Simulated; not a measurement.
# AlN (P6_3mc): Te in place of N, part 2 of 3

Aim: put Te in place of N into a supercell of AlN (P6_3mc) with 36 atoms, relax the atoms and find what it costs and how the neighbours respond, in several charge states.

DFT PBEsol, scalar-relativistic, plane waves, PAW. The steps go on from the part before.

## (4) More of the same log: Te_N, charge +0, atoms relaxed at the host's cell

Output, continued:

```text
  k-point 0 ↑: bands = ["-26.3031", "-26.2981", "-26.2981", "-26.2647", "-26.2647", "-7.2936", "-6.2912", "-6.2912", "-6.1619", "-5.8217", "-5.8217", "-5.7173", "-5.5063", "-5.4042", "-5.4042", "-5.1716", "-5.0405", "-4.9046", "-4.9046", "-4.7813", "-4.7813", "-4.7424", "-2.2150", "2.2531", "2.4529", "2.4529", "2.6442", "2.7922", "2.7927", "2.7927", "2.9982", "2.9982", "3.0599", "3.1513", "3.1513", "3.1726", "3.2993", "3.2993", "3.4553", "3.5206", "3.5206", "3.7306", "4.3110", "4.3110", "4.5568", "4.7336", "4.7336", "5.5734", "5.5734", "5.6884", "5.8105", "5.8874", "5.8874", "6.0142", "6.1539", "6.1539", "6.2326", "6.3162", "6.3520", "6.3520", "6.5070", "6.5070", "6.5938", "6.6263", "6.7027", "6.7027", "6.8018", "6.8643", "6.8643", "7.0637", "7.0637", "7.1395", "7.2968", "7.2968", "8.1016", "8.6019", "8.6019", "12.1169", "12.2319", "12.2319", "13.3429", "13.4316", "13.4316", "13.5590", "13.5590", "13.6603", "13.7400", "13.7400", "13.9261", "14.1420", "14.1420", "14.2760", "15.1469", "15.4715", "15.4715", "15.5592", "15.9310", "15.9310", "15.9430", "16.3026", "16.4219", "16.4219", "16.6075", "16.6075", "16.7734", "17.3836", "17.3836", "17.4375", "17.8039", "17.9581", "17.9581", "18.2626", "18.4365", "18.4365"]
  k-point 1 ↑: bands = ["-26.3031", "-26.2981", "-26.2981", "-26.2647", "-26.2647", "-7.1635", "-6.5955", "-6.3834", "-6.2007", "-6.0070", "-5.6238", "-5.4969", "-5.3763", "-5.3087", "-5.1997", "-5.1725", "-5.0959", "-5.0307", "-4.9772", "-4.9457", "-4.7297", "-4.6866", "-2.1971", "1.7610", "2.0029", "2.2250", "2.3589", "2.3756", "2.5094", "2.5968", "2.7551", "2.7764", "2.9607", "3.0225", "3.5592", "3.5933", "3.7263", "4.0059", "4.1501", "4.1838", "4.3328", "4.6905", "4.7711", "4.8363", "4.8426", "4.9188", "5.0020", "5.0300", "5.1460", "5.3165", "5.3401", "5.6136", "5.7041", "5.7502", "5.7644", "6.0176", "6.0727", "6.1802", "6.2668", "6.3259", "6.3499", "6.3977", "6.4874", "6.5856", "6.6004", "6.6308", "6.6612", "6.7344", "6.8517", "6.9698", "6.9913", "7.1301", "7.2627", "7.3569", "7.8954", "8.4577", "8.4908", "12.1035", "12.4860", "12.5433", "12.9131", "13.4078", "13.4894", "13.5538", "13.6936", "13.9852", "14.1459", "14.3686", "14.4333", "14.5924", "14.6725", "14.9374", "15.1375", "15.2502", "15.5078", "15.9629", "15.9935", "16.2202", "16.2377", "16.3675", "16.4861", "16.5011", "16.7174", "16.8188", "16.8428", "16.8740", "17.1248", "17.1328", "17.2231", "17.4263", "17.6738", "17.7751", "17.7848", "18.1580"]
  k-point 0 ↓: bands = ["-26.3021", "-26.2975", "-26.2975", "-26.2642", "-26.2642", "-7.2557", "-6.2640", "-6.2640", "-6.1216", "-5.7971", "-5.7971", "-5.6976", "-5.4830", "-5.3834", "-5.3834", "-5.1431", "-5.0227", "-4.8845", "-4.8845", "-4.7667", "-4.7667", "-4.7240", "-2.2059", "2.3425", "2.5668", "2.5668", "2.6802", "2.8342", "2.8342", "2.8424", "3.0302", "3.0302", "3.0862", "3.1899", "3.1899", "3.2049", "3.3267", "3.3267", "3.4804", "3.5554", "3.5554", "3.7653", "4.3421", "4.3421", "4.5805", "4.7652", "4.7652", "5.5999", "5.5999", "5.7157", "5.8397", "5.9102", "5.9102", "6.0339", "6.1768", "6.1768", "6.2607", "6.3374", "6.3778", "6.3778", "6.5288", "6.5288", "6.6278", "6.6403", "6.7240", "6.7240", "6.8251", "6.8844", "6.8844", "7.0813", "7.0813", "7.1556", "7.3119", "7.3119", "8.1234", "8.6160", "8.6160", "12.4662", "12.6682", "12.6682", "13.4164", "13.4956", "13.4956", "13.6028", "13.6028", "13.7265", "13.7938", "13.7938", "14.0055", "14.2182", "14.2182", "14.3566", "15.2276", "15.5556", "15.5556", "15.6227", "15.9866", "15.9866", "16.0004", "16.3731", "16.4974", "16.4974", "16.6651", "16.6651", "16.8121", "17.4466", "17.4466", "17.4944", "17.8537", "18.0085", "18.0085", "18.3541", "18.5434", "18.5434"]
  k-point 1 ↓: bands = ["-26.3021", "-26.2975", "-26.2975", "-26.2642", "-26.2642", "-7.1254", "-6.5602", "-6.3556", "-6.1747", "-5.9815", "-5.6015", "-5.4680", "-5.3558", "-5.2877", "-5.1755", "-5.1536", "-5.0758", "-5.0113", "-4.9593", "-4.9245", "-4.7140", "-4.6704", "-2.1877", "1.8403", "2.0750", "2.3098", "2.3970", "2.4334", "2.5727", "2.6423", "2.7809", "2.8088", "2.9914", "3.0536", "3.5899", "3.6269", "3.7592", "4.0513", "4.1941", "4.2268", "4.3741", "4.7334", "4.7986", "4.8729", "4.8754", "4.9432", "5.0273", "5.0563", "5.1765", "5.3454", "5.3715", "5.6344", "5.7319", "5.7740", "5.7936", "6.0449", "6.0948", "6.2081", "6.2915", "6.3514", "6.3713", "6.4188", "6.5103", "6.6068", "6.6196", "6.6529", "6.6841", "6.7521", "6.8693", "6.9924", "7.0088", "7.1484", "7.2791", "7.3755", "7.9133", "8.4770", "8.5056", "12.4640", "12.8630", "12.9148", "13.0839", "13.4598", "13.5643", "13.6417", "13.7770", "14.0589", "14.2151", "14.4138", "14.4937", "14.6670", "14.7364", "14.9822", "15.1937", "15.3218", "15.5655", "16.0245", "16.0571", "16.2958", "16.3009", "16.4392", "16.5490", "16.5654", "16.8192", "16.8649", "16.9207", "16.9522", "17.1814", "17.1930", "17.2811", "17.4870", "17.7331", "17.8426", "17.8438", "18.2384"]
--- Relaxed structure (8 steps of the walk, 7 accepted, 0 SCFs on fresh bases) ---
  F+E_penalty+E_count = -22820.53614445 eV   max|allowed force component| = 1.054e-2 eV/Å
  atoms:
    - { symbol: Al, position: [0.31926814026519257, 0.9859348069318592, 0.31926814026519257] }
    - { symbol: Al, position: [0.2792150383823375, 0.27340883652446846, 0.9423156076120927] }
    - { symbol: Al, position: [0.9423156076120928, 0.9458817050490043, 0.6067421698578017] }
    - { symbol: Al, position: [0.27921503838233763, 0.6089822742787594, 0.6067421698578017] }
    - { symbol: Al, position: [0.9423156076120927, 0.27340883652446846, 0.2792150383823375] }
    - { symbol: Al, position: [0.6067421698578017, 0.9458817050490043, 0.9423156076120928] }
    - { symbol: Al, position: [0.9437066176664107, 0.6103732843330775, 0.9437066176664107] }
    - { symbol: Al, position: [0.612349500946492, 0.2790161676131588, 0.612349500946492] }
    - { symbol: Al, position: [0.6067421698578017, 0.6089822742787594, 0.2792150383823376] }
    - { symbol: Al, position: [0.23618438522312973, 0.9028510518897962, 0.8214715850466752] }
    - { symbol: Al, position: [0.21993232539884056, 0.2302621023513535, 0.5635954356846868] }
    - { symbol: Al, position: [0.8214715850466752, 0.9028510518897962, 0.23618438522312973] }
    - { symbol: Al, position: [0.23618438522312943, 0.4881382517133416, 0.23618438522312943] }
    - { symbol: Al, position: [0.8884097113041624, 0.22246980667145483, 0.8884097113041624] }
    - { symbol: Al, position: [0.563595435684687, 0.8865989920655072, 0.563595435684687] }
    - { symbol: Al, position: [0.8884097113041624, 0.555076377970829, 0.5558031400047883] }
    - { symbol: Al, position: [0.5635954356846868, 0.2302621023513535, 0.21993232539884056] }
    - { symbol: Al, position: [0.5558031400047883, 0.555076377970829, 0.8884097113041624] }
    - { symbol: Te, position: [0.1560501454404643, 0.8227168121071311, 0.1560501454404643] }
    - { symbol: N, position: [0.14903115099824793, 0.15706267883156508, 0.8148174426317085] }
    - { symbol: N, position: [0.8148174426317083, 0.8156978176649146, 0.49039601216489825] }
    - { symbol: N, position: [0.14903115099824793, 0.48148410929837526, 0.4903960121648985] }
    - { symbol: N, position: [0.8148174426317085, 0.1570626788315651, 0.1490311509982479] }
    - { symbol: N, position: [0.49039601216489825, 0.8156978176649144, 0.8148174426317083] }
    - { symbol: N, position: [0.8157084627307745, 0.4823751293974412, 0.8157084627307745] }
    - { symbol: N, position: [0.4819437422432234, 0.14861040890989005, 0.4819437422432234] }
    - { symbol: N, position: [0.4903960121648984, 0.4814841092983752, 0.14903115099824787] }
    - { symbol: N, position: [0.43969660513994735, 0.10636327180661394, 0.09272278072469961] }
    - { symbol: N, position: [0.42716883216852597, 0.4278925726713274, 0.7612259060046608] }
    - { symbol: N, position: [0.09272278072469961, 0.10636327180661394, 0.43969660513994735] }
    - { symbol: N, position: [0.43969660513994735, 0.7593894473913663, 0.43969660513994735] }
    - { symbol: N, position: [0.09078225623011522, 0.41571795156300273, 0.09078225623011522] }
    - { symbol: N, position: [0.7612259060046608, 0.09383549883519254, 0.7612259060046608] }
    - { symbol: N, position: [0.09078225623011532, 0.7574489228967819, 0.7490512848963364] }
    - { symbol: N, position: [0.7612259060046607, 0.4278925726713273, 0.42716883216852586] }
    - { symbol: N, position: [0.7490512848963363, 0.757448922896782, 0.09078225623011527] }
--- Löwdin populations: 36 sites ---
  site symbol       q [e]    m [muB]
     0     Al      2.0959     0.0290
     1     Al      1.9199     0.0149
     2     Al      1.9199     0.0149
     3     Al      1.9199     0.0149
     4     Al      1.9199     0.0149
     5     Al      1.9199     0.0149
     6     Al      1.9290     0.0261
     7     Al      1.9360     0.0186
     8     Al      1.9199     0.0149
     9     Al      2.1334     0.0912
    10     Al      1.9785     0.0538
    11     Al      2.1334     0.0912
    12     Al      2.1334     0.0912
    13     Al      1.9080     0.0242
    14     Al      1.9785     0.0538
    15     Al      1.9080     0.0242
    16     Al      1.9785     0.0538
    17     Al      1.9080     0.0242
    18     Te     15.8337     0.0122
    19      N      6.0312     0.0114
    20      N      6.0312     0.0114
    21      N      6.0312     0.0114
    22      N      6.0312     0.0114
    23      N      6.0312     0.0114
    24      N      6.0177     0.0094
    25      N      5.9740     0.0361
    26      N      6.0312     0.0114
    27      N      6.0153     0.0151
    28      N      6.0065     0.0053
    29      N      6.0153     0.0151
    30      N      6.0153     0.0151
    31      N      6.0191     0.0138
    32      N      6.0065     0.0053
    33      N      6.0191     0.0138
    34      N      6.0065     0.0053
    35      N      6.0191     0.0138
  spilling = 0.008543 (of n_electrons = 155.000000)
```

It took 48 s on 8 threads of Arm Neoverse V1, shared host; peak memory 1.1 GiB.

The steps of the relaxation:

```csv
step,energy from step 1 (eV/cell),largest force component (eV/Å)
1,0.0000,20.2413
2,-11.3296,8.4854
3,-15.4220,3.0143
4,-16.1978,0.6206
5x,-15.9221,1.4697
6,-16.2701,0.1322
7,-16.2736,0.0774
8,-16.2740,0.0105
```

Step 1 is the start. 1 step was tried and not accepted (marked x).

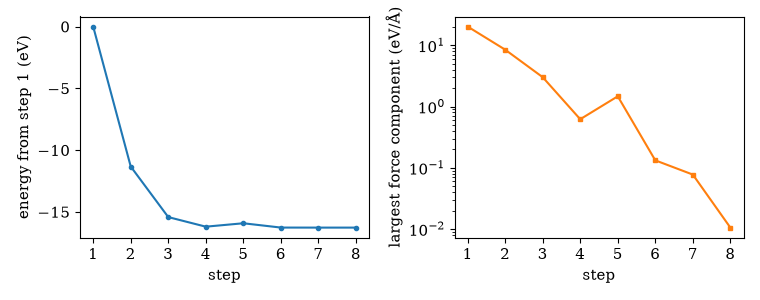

How energy and force went from step to step.

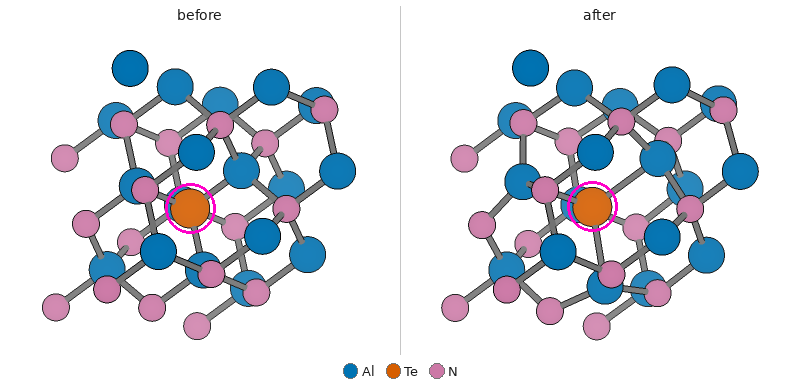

The structure before (left) and after (right), drawn at the same scale. Each atom of the cell is drawn once, at one copy chosen for all pictures, so bonds across the cell's faces may be missing.

Largest move: Al1, 0.62 Å.

It ends with free energy -22820.536 eV, gap on the mesh 0.12 eV, cell moment 1.00 μB.

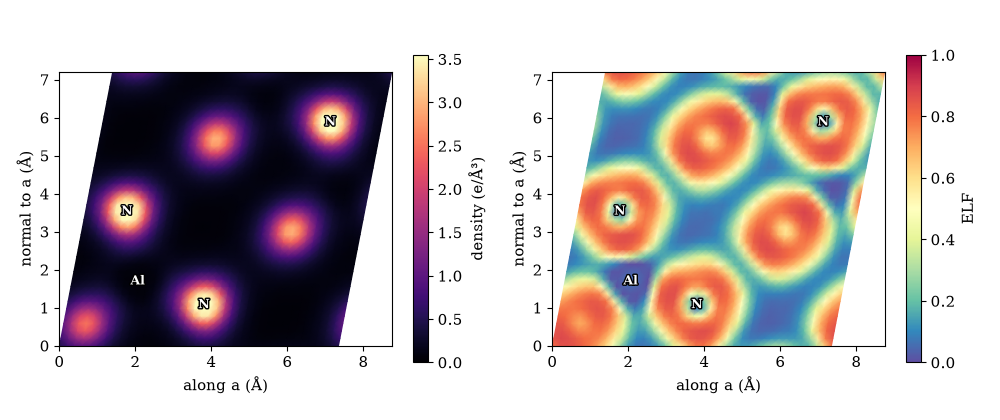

Density (left) and ELF (right) in a lattice plane of the grid's cell (edges 7.34 and 7.34 Å, at 0.481 of the third edge), which holds Al and N. Only atoms in the plane are labelled. Both are smooth fields of the valence electrons: close to the nuclei they are not physical.

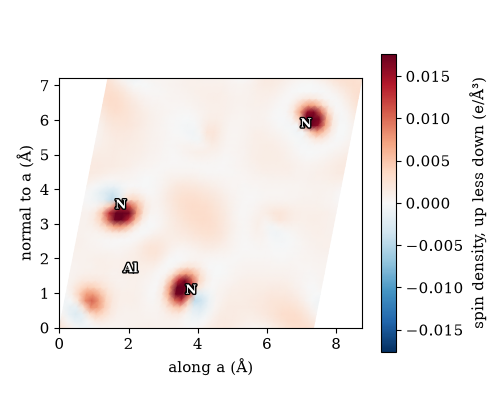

Spin density in a lattice plane of the grid's cell (edges 7.34 and 7.34 Å, at 0.481 of the third edge), which holds Al and N.

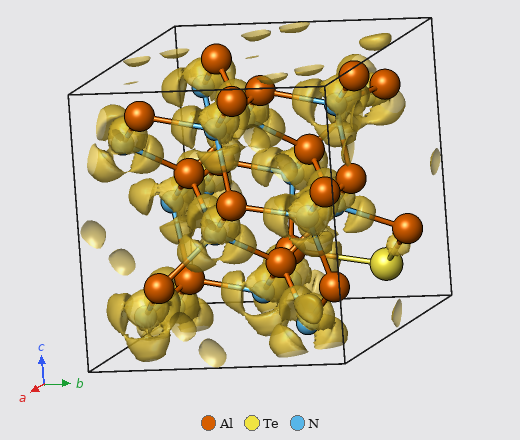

Surface of ELF = 0.82, drawn in one cell.

Maxima of ELF outside the ion cores: 0.89 on the N–Al line, 0.8 Å from N; 0.88 on the Al–Te line, 1.0 Å from Al.

## (5) Charge +1, atoms relaxed

input.yaml reads:

```yaml
crystal:
  lattice:
    - [-4.6706711528, -2.6966132474, -4.9836450158]
    - [0.0, 5.3932264948, -4.9836450158]
    - [4.6706711528, -2.6966132474, -4.9836450158]
  atoms:
    - { symbol: Al, position: [0.3192681403, 0.9859348069, 0.3192681403] }
    - { symbol: Al, position: [0.2792150384, 0.2734088365, 0.9423156076] }
    - { symbol: Al, position: [0.9423156076, 0.945881705, 0.6067421699] }
    - { symbol: Al, position: [0.2792150384, 0.6089822743, 0.6067421699] }
    - { symbol: Al, position: [0.9423156076, 0.2734088365, 0.2792150384] }
    - { symbol: Al, position: [0.6067421699, 0.945881705, 0.9423156076] }
    - { symbol: Al, position: [0.9437066177, 0.6103732843, 0.9437066177] }
    - { symbol: Al, position: [0.6123495009, 0.2790161676, 0.6123495009] }
    - { symbol: Al, position: [0.6067421699, 0.6089822743, 0.2792150384] }
    - { symbol: Al, position: [0.2361843852, 0.9028510519, 0.821471585] }
    - { symbol: Al, position: [0.2199323254, 0.2302621024, 0.5635954357] }
    - { symbol: Al, position: [0.821471585, 0.9028510519, 0.2361843852] }
    - { symbol: Al, position: [0.2361843852, 0.4881382517, 0.2361843852] }
    - { symbol: Al, position: [0.8884097113, 0.2224698067, 0.8884097113] }
    - { symbol: Al, position: [0.5635954357, 0.8865989921, 0.5635954357] }
    - { symbol: Al, position: [0.8884097113, 0.555076378, 0.55580314] }
    - { symbol: Al, position: [0.5635954357, 0.2302621024, 0.2199323254] }
    - { symbol: Al, position: [0.55580314, 0.555076378, 0.8884097113] }
    - { symbol: Te, position: [0.1560501454, 0.8227168121, 0.1560501454] }
    - { symbol: "N", position: [0.149031151, 0.1570626788, 0.8148174426] }
    - { symbol: "N", position: [0.8148174426, 0.8156978177, 0.4903960122] }
    - { symbol: "N", position: [0.149031151, 0.4814841093, 0.4903960122] }
    - { symbol: "N", position: [0.8148174426, 0.1570626788, 0.149031151] }
    - { symbol: "N", position: [0.4903960122, 0.8156978177, 0.8148174426] }
    - { symbol: "N", position: [0.8157084627, 0.4823751294, 0.8157084627] }
    - { symbol: "N", position: [0.4819437422, 0.1486104089, 0.4819437422] }
    - { symbol: "N", position: [0.4903960122, 0.4814841093, 0.149031151] }
    - { symbol: "N", position: [0.4396966051, 0.1063632718, 0.0927227807] }
    - { symbol: "N", position: [0.4271688322, 0.4278925727, 0.761225906] }
    - { symbol: "N", position: [0.0927227807, 0.1063632718, 0.4396966051] }
    - { symbol: "N", position: [0.4396966051, 0.7593894474, 0.4396966051] }
    - { symbol: "N", position: [0.0907822562, 0.4157179516, 0.0907822562] }
    - { symbol: "N", position: [0.761225906, 0.0938354988, 0.761225906] }
    - { symbol: "N", position: [0.0907822562, 0.7574489229, 0.7490512849] }
    - { symbol: "N", position: [0.761225906, 0.4278925727, 0.4271688322] }
    - { symbol: "N", position: [0.7490512849, 0.7574489229, 0.0907822562] }
  host:
    lattice:
      - [3.1137807686, 0.0, 0.0]
      - [-1.5568903843, 2.6966132474, 0.0]
      - [0.0, 0.0, 4.9836450158]
    atoms:
      - { symbol: Al, position: [0.6666666667, 0.3333333333, 0.4990218916] }
      - { symbol: Al, position: [0.3333333333, 0.6666666667, 0.9990218916] }
      - { symbol: "N", position: [0.6666666667, 0.3333333333, 0.8809781084] }
      - { symbol: "N", position: [0.3333333333, 0.6666666667, 0.3809781084] }
total_charge: 1
basis:
  ecutwfc: 420
  xc_grid: 2
kpoints:
  mp_grid: { grid: [2, 2, 2], shift: [0.5, 0.5, 0.5] }
hamiltonian:
  xc: pbesol
scf:
  occupations: { method: gaussian, width: 0.02 }
output:
  forces: true
  stress: false
  eigenvalues: true
  charged_corrections:
    defect_position: [0.15078507, 0.81745174, 0.15078507]
    epsilon: [[8.2039, 0.0, 0.0], [0.0, 8.2039, 0.0], [0.0, 0.0, 9.7608]]
  write_density: true
  write_potential: true
  elf: true
  volumetric_format: npy
relax:
  adjacent_minimum: "off"
  f_tol: 0.03
  max_steps: 40
```

Started as:

```sh
> dft run input.yaml --threads 8 --pin off --max-ram 16384MiB --backend cpu --events-out ev --progress --plain --runs-dir out
```

Standard output (excerpt; [...] marks lines left out):

```text
Warning: RAYON_NUM_THREADS=8 ignored (pool sized by the plan → 8); use --threads N
[...]
[... 5 set-up lines as earlier in the session ...]
[...]
Crystal: 36 atoms, lattice volume = 376.614 Å³
[...]
relax step   4: F+E_penalty+E_count = -22832.82549693 eV  Δ(F+E_penalty+E_count) = -9.210e-3 eV  max|allowed force component| = 1.195e-1 eV/Å  Δτ_max = 0.0308 Å  (4 SCF iters, dr2 threshold 1.75e-5 eV, accepted)
[...]
relax step   5: F+E_penalty+E_count = -22832.82822314 eV  Δ(F+E_penalty+E_count) = -2.726e-3 eV  max|allowed force component| = 6.483e-2 eV/Å  Δτ_max = 0.0272 Å  (5 SCF iters, dr2 threshold 2.70e-6 eV, accepted)
[...]
SCF iter   4: F=—  HF=-22832.828854 eV  |F-HF|=—  |Δ(HF+E_count)|=   2.15e-6  Δρ=1.44e-5  dr2=7.99e-7  ethr=7.58e-9  ⟨swp⟩=2.0  Hψ=299  notcnv=0  defer=62
```

(Continued in part 3 of 3.)
